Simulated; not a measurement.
## ZnH2O2 (model structure): what the settings do to the optical spectrum

How far do the settings move the optical read-outs of ZnH2O2 (model structure)? The structure is a model built here, which may or may not match a known phase.

Main program and level: unnamed code; DFT, PBE, plane-wave PAW, default files, scalar-relativistic, independent-particle optical response without local fields.

**1. The structure**

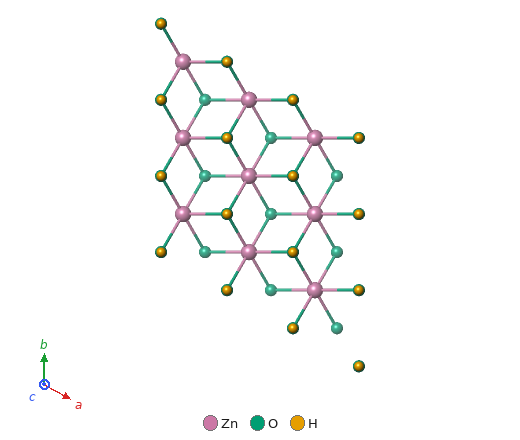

The cell as given, from above (zinc pink, oxygen teal, hydrogen orange). 3×3×1 cells are drawn. Some periodic images of atoms are drawn too.

The cell holds 5 atoms: 1 Zn, 2 O and 2 H. Cell: a = 3.310 Å, b = 3.310 Å, c = 31.651 Å, α = 90.0°, β = 90.0°, γ = 120.0°. All Cd replaced by Zn in a single layer of CdH2O2. Vacuum lies along c. The height across the vacuum is the one that the program set for its solve, not the one typed.

**2. Relaxation**

Spectra hang on bond lengths, so the cell is first brought to its minimum.

This step: DFT, PBE, plane-wave PAW, default files, scalar-relativistic, relaxation.

File input.yaml:

```yaml
crystal:
  lattice:
    - [3.30958687, 0.0, 0.0]
    - [-1.65479343, 2.8661863, 0.0]
    - [0.0, 0.0, 20.16976015]
  atoms:
    - { symbol: Zn, position: [0.33333333, 0.66666667, 0.5] }
    - { symbol: O, position: [0.0, 0.0, 0.55214656] }
    - { symbol: O, position: [0.66666667, 0.33333333, 0.44785344] }
    - { symbol: H, position: [0.0, 0.0, 0.59731143] }
    - { symbol: H, position: [0.66666667, 0.33333333, 0.40268857] }
  periodic: [true, true, false]
kpoints:
  mp_grid: { grid: [9, 9, 1] }
scf:
  occupations: { method: fermi_dirac, width: 0.05 }
hamiltonian:
  xc: pbe
  pseudopotentials: { kind: paw }
output:
  forces: true
  stress: true
relax:
  f_tol: 0.02
  max_steps: 50
  cell: {}
```

Run with:

```sh
$ dft run input.yaml --threads 4 --pin off --max-ram 8192MiB --backend cpu --events-out ev --progress --plain --runs-dir out
```

Numbers of over 12 decimals in the logs are rounded to 6 here.

The log of the run:

```text
[...]
cell:  # Å, volume = 287.3663 Å³
    - [3.237866, -2.8241938029550845e-9, 0]
    - [-1.618933, 2.804074, 0]
    - [0, 0, 31.650993]
  atoms:
    - { symbol: Zn, position: [0.333333, 0.666667, 0.318628] }
    - { symbol: O, position: [2.3684757708398865e-17, 2.220446061658022e-17, 0.351098] }
    - { symbol: O, position: [0.666667, 0.333333, 0.286157] }
    - { symbol: H, position: [2.3684757708398862e-17, 2.220446061658022e-17, 0.381654] }
    - { symbol: H, position: [0.666667, 0.333333, 0.255602] }
[key lines of the parts left out:]
SCF converged after 5 iterations
Free energy (F): -4486.219435 eV
Fermi energy:    -2.753650 eV
P = ½ c Tr σ = -0.0201 N/m
```

Elapsed: 3.6 s, on 4 threads of AMD EPYC 9R45, shared host; peak memory 0.63 GiB; 12 s of CPU time.

With the open boundary the program solves in a cell lengthened to 31.7 Å along the normal; volumes below are of that cell.

Step by step:

| step | energy less that of the first step (eV) | largest force component (eV/Å) | volume (Å³) |
| --- | --- | --- | --- |
| 1 | 0.0000 | 3.7974 | 300.24 |
| 2 | -0.2088 | 0.7931 | 295.12 |
| 3 | -0.2301 | 0.0733 | 290.01 |
| 4 | -0.2321 | 0.0202 | 288.33 |
| 5 | -0.2323 | 0.0055 | 288.17 |
| 6* | -0.2244 | 0.0040 | 288.17 |
| 7 | -0.2252 | 0.0009 | 287.37 |
| 8* | -0.2246 | 0.0010 | 287.37 |

Relaxation steps marked * repeat the geometry before them on a plane-wave basis chosen anew for their cell, so energy and pressure can jump there.

The run keeps the 12 symmetry operations that it works with, so distortions that break them were not tested.

| cell as run | before | after | change |
| --- | --- | --- | --- |
| a (Å) | 3.310 | 3.238 | -2.2 % |
| b (Å) | 3.310 | 3.238 | -2.2 % |

The atoms that moved most (Å, along periodic axes as changes of fractional coordinates times the final cell, across vacuum about the mean position):

| atom | dx | dy | dz | length |
| --- | --- | --- | --- | --- |
| H4 | 0.000 | 0.000 | 0.032 | 0.032 |
| H5 | 0.000 | 0.000 | -0.032 | 0.032 |
| O3 | 0.000 | 0.000 | 0.024 | 0.024 |
| O2 | 0.000 | 0.000 | -0.024 | 0.024 |

The relaxation ends with a largest force component of 0.0010 eV/Å.

**3. Spectrum**

The spectrum is a sum over vertical transitions between filled and empty bands at the fixed density, so many empty bands are needed.

This step: DFT, PBE, plane-wave PAW, default files, scalar-relativistic, independent-particle optical response without local fields.

File input.yaml:

```yaml
crystal:
  lattice:
    - [3.2378661932, -2.8e-09, 0.0]
    - [-1.6189330942, 2.8040743788, 0.0]
    - [0.0, 0.0, 18.99]
  atoms:
    - { symbol: Zn, position: [0.3333333333, 0.6666666667, 0.5] }
    - { symbol: O, position: [0.0, 0.0, 0.5541188449] }
    - { symbol: O, position: [0.6666666667, 0.3333333333, 0.4458811551] }
    - { symbol: H, position: [0.0, 0.0, 0.6050465996] }
    - { symbol: H, position: [0.6666666667, 0.3333333333, 0.3949534004] }
kpoints:
  mp_grid: { grid: [9, 9, 1] }
scf:
  occupations: { method: fixed }
hamiltonian:
  xc: pbe
  pseudopotentials: { kind: paw }
output:
  optics:
    e_range: [0, 20]
    de: 0.05
    sigma: 0.05
    nscf_kmesh: { grid: [15, 15, 1] }
    bands: { spectra_wanted_up_to: 20 }
```

The log of the run:

```text
[...]
Crystal: 5 atoms, lattice volume = 172.414 Å³
Basis set: ecut = 420 eV, 3447 PW (Γ)
Bands: 18, of which v1, the nominal top of the filled ones, is band 13 counted from 1 (12 counted from 0)
[...]
k-points: 12 of 81
[...]
SCF 1 converged in 9 iterations: F = -4486.219459 eV  dr2 = 7.30e-12
[...]
SCF converged after 9 iterations
Free energy (F): -4486.219459 eV
[...]
Fermi energy:    -2.035416 eV
[...]
(head of the table of spectra)
# eps_inf(xx yy zz) = 1.622093 1.622093 1.559165
# eps_inf_bands = all
# eps_inf_summed_bands(xx yy zz) = 1.588665 1.588665 1.530247
# eps_inf_completed(xx yy zz) = 1.622093 1.622093 1.559165
# k_sum = mesh_cells
# eps2_relative_error = 0.0005
# eps_inf_relative_error = 0.0045
# f_sum_n_eff(xx yy zz) = 10.665297 10.665297 12.047974 of n_electrons = 26.000000
# f_sum_n_eff_momentum_only(xx yy zz) = 9.946811 9.946811 11.188460
# n_bands = 68
# n_bands_set_by = photon_energy
# valid_up_to_ev = 25.935939
# evaluated_top_ev = 48.800000
# all_electron_strengths = true
# band_completion = completed
# lanczos_steps = 7
# wanted_up_to_ev = 20.000000
# change_inside_cells = 0.0004 (estimated)
```

Wall time 6.2 s (4 threads); peak memory 1.1 GiB.

Numbers from this step:

* static polarisability along x: 0.9401 Å
* onset (0.5 % absorbance, or the direct gap if higher): 3.114 eV
* strongest absorbance peak: 14.24 eV
* peak absorbance: 12.01 %
* least direct gap on the mesh: 2.366 eV
* bands summed: 68
* spectra valid up to: 25.94 eV
* program's estimate of the k-sum error in Im epsilon: 0.05 %
* electrons in the f-sum: 10.67

The absorbance of the free sheet, E ∥ x or y has structure finer than the step of the table below, so its rows give means over 1 eV, whole bins alone (the curve runs from 0 to 20 eV). Peaks (eV: height): 9.2: 6.52, 10.8: 6.45, 14.2: 12.0, 14.9: 11.3, 16.8: 6.47, 18.5: 5.46, 19.4: 5.39.

The absorbance of the free sheet, E ∥ x or y by photon energy; means over each step:

| photon energy (eV) | absorbance of the free sheet, E ∥ x or y (%) |
| --- | --- |
| 1 | 0 |
| 2 | 0.00632 |
| 3 | 0.689 |
| 4 | 1.60 |
| 5 | 1.32 |
| 6 | 1.85 |
| 7 | 2.86 |
| 8 | 3.73 |
| 9 | 5.91 |
| 10 | 5.51 |
| 11 | 5.52 |
| 12 | 5.17 |
| 13 | 6.48 |
| 14 | 8.72 |
| 15 | 7.52 |
| 16 | 5.81 |
| 17 | 5.12 |
| 18 | 4.75 |
| 19 | 4.54 |

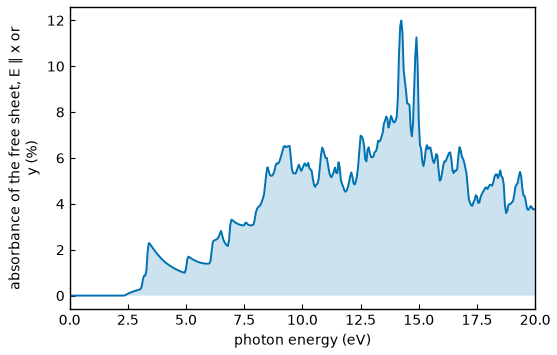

Absorbance of the free sheet, E ∥ x or y, plotted against photon energy.

**4. Uniaxial strain, x +2.0 %**

Deforming the cell changes overlaps and with them gaps and oscillator strengths.

input.yaml: that of step 3 with these lines changed.

```diff
@@ -2,4 +2,4 @@
   lattice:
-    - [3.2378661932, -2.8e-09, 0.0]
-    - [-1.6189330942, 2.8040743788, 0.0]
+    - [3.3026235171, -2.8e-09, 0.0]
+    - [-1.6513117561, 2.8040743788, 0.0]
     - [0.0, 0.0, 18.99]
@@ -23,3 +23,3 @@
     sigma: 0.05
-    nscf_kmesh: { grid: [15, 15, 1] }
+    nscf_kmesh: { grid: [14, 14, 1] }
     bands: { spectra_wanted_up_to: 20 }
```

The log of the run:

```text
[...]
Crystal: 5 atoms, lattice volume = 175.863 Å³
Basis set: ecut = 420 eV, 3503 PW (Γ)
Bands: 18, of which v1, the nominal top of the filled ones, is band 13 counted from 1 (12 counted from 0)
[...]
k-points: 25 of 81
[...]
SCF 1 converged in 10 iterations: F = -4486.211056 eV  dr2 = 1.07e-13
[...]
SCF converged after 10 iterations
Free energy (F): -4486.211056 eV
[...]
Fermi energy:    -2.153926 eV
[...]
(head of the table of spectra)
# eps_inf(xx yy zz) = 1.625173 1.621286 1.549824
# eps_inf_bands = all
# eps_inf_summed_bands(xx yy zz) = 1.592330 1.588499 1.521505
# eps_inf_completed(xx yy zz) = 1.625173 1.621286 1.549824
# k_sum = mesh_cells
# eps2_relative_error = 0.0020
# eps_inf_relative_error = 0.0045
# f_sum_n_eff(xx yy zz) = 10.649332 10.656226 12.043832 of n_electrons = 26.000000
# f_sum_n_eff_momentum_only(xx yy zz) = 9.951580 9.963811 11.201987
# n_bands = 69
# n_bands_set_by = photon_energy
# valid_up_to_ev = 25.862725
# evaluated_top_ev = 49.050000
# all_electron_strengths = true
# band_completion = completed
# lanczos_steps = 7
# wanted_up_to_ev = 20.000000
# change_inside_cells = 0.0005 (estimated)
```

The job ended after 10 s (4 threads; peak memory 1.3 GiB).

Read-outs, printed or worked out from the files:

```
static polarisability along x                         : 0.9447 Å
onset (0.5 % absorbance, or the direct gap if higher) : 3.230 eV
strongest absorbance peak                             : 14.26 eV
peak absorbance                                       : 9.883 %
least direct gap on the mesh                          : 2.399 eV
bands summed                                          : 69
spectra valid up to                                   : 25.86 eV
program's estimate of the k-sum error in Im epsilon   : 0.2 %
electrons in the f-sum                                : 10.65
```

The atoms keep their fractional positions in the strained cell; they aren't relaxed.

The static polarisability goes from 0.940 to 0.945 Å, the least direct gap goes from 2.37 to 2.40 eV, the onset goes from 3.11 to 3.23 eV and the strongest peak hardly moves (14.24 to 14.26 eV), at 1.7 times the base run's time.

**5. Summary of results**

```
static polarisability along x                         : 0.940 Å
onset (0.5 % absorbance, or the direct gap if higher) : 3.11 eV
strongest absorbance peak                             : 14.2 eV
peak absorbance                                       : 12.0 %
```

The static polarisability changes by under 1 % in “uniaxial strain, x +2.0 %”. The absorbance passes 0.5 % only at 3.11 eV, 0.75 eV above the least direct gap: the lowest transitions are weak or forbidden for this polarisation, or few states take part. Excitons and phonon-assisted transitions are missing, and so are local fields; PBE gaps are as a rule too small, which pulls the onset down and the polarisability up. In the base run ε includes the program's bounded estimate of what the bands above those summed add. In the base run the cell is 19.0 Å high, and the in-plane polarisability is (ε − 1) times that height over 4π; a run in another cell uses its own height.

[Logs are printed without paths, hosts, clocks, repeated set-up lines and the standing remarks that a program may print on its own settings, such as how far it seeks lower states.]

[Hosts, paths, dates, database ids (printed as entryN), source tags and the programs' standing remarks are cut or masked in the printed files.]
